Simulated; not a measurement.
# Magnetic order in a calculation of GdNi₂

GdNi₂ (space group Fd3̄m, No. 227). Collinear spins, PBEsol+U. Red arrows stand for moments up, blue ones for moments down; the arrows' direction in space is only a way to draw them. Other atoms are drawn small. Thin lines mark a cell that repeats in the calculation.

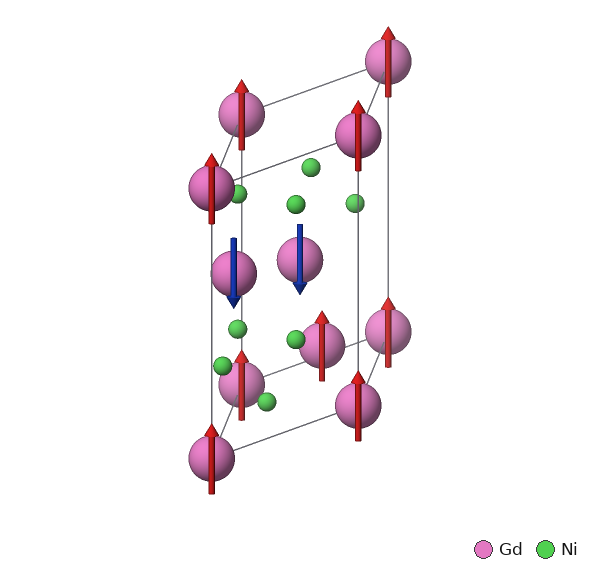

The Gd atoms carry 7.08 μB each, as the program attributes them to the atoms. Counted once each, as many moments point up as down, so the order is antiferromagnetic; the picture shows some atoms more than once. Seen from any one Gd atom, of the 4 Gd at 3.09 Å, 3 are parallel and 1 antiparallel; of the 12 Gd at 5.05 Å, 6 are parallel and 6 antiparallel; of the 12 Gd at 5.93 Å, 3 are parallel and 9 antiparallel. Whether this order is the lowest in energy takes runs of other orders to tell.

Cost of the run (SCF, PBEsol+U, spin-polarised, GdNi2, 12 atoms, k-mesh 10×10×5, cutoff 420 eV): 3.9 min of wall time on 4 threads of Arm Neoverse V2, shared host.
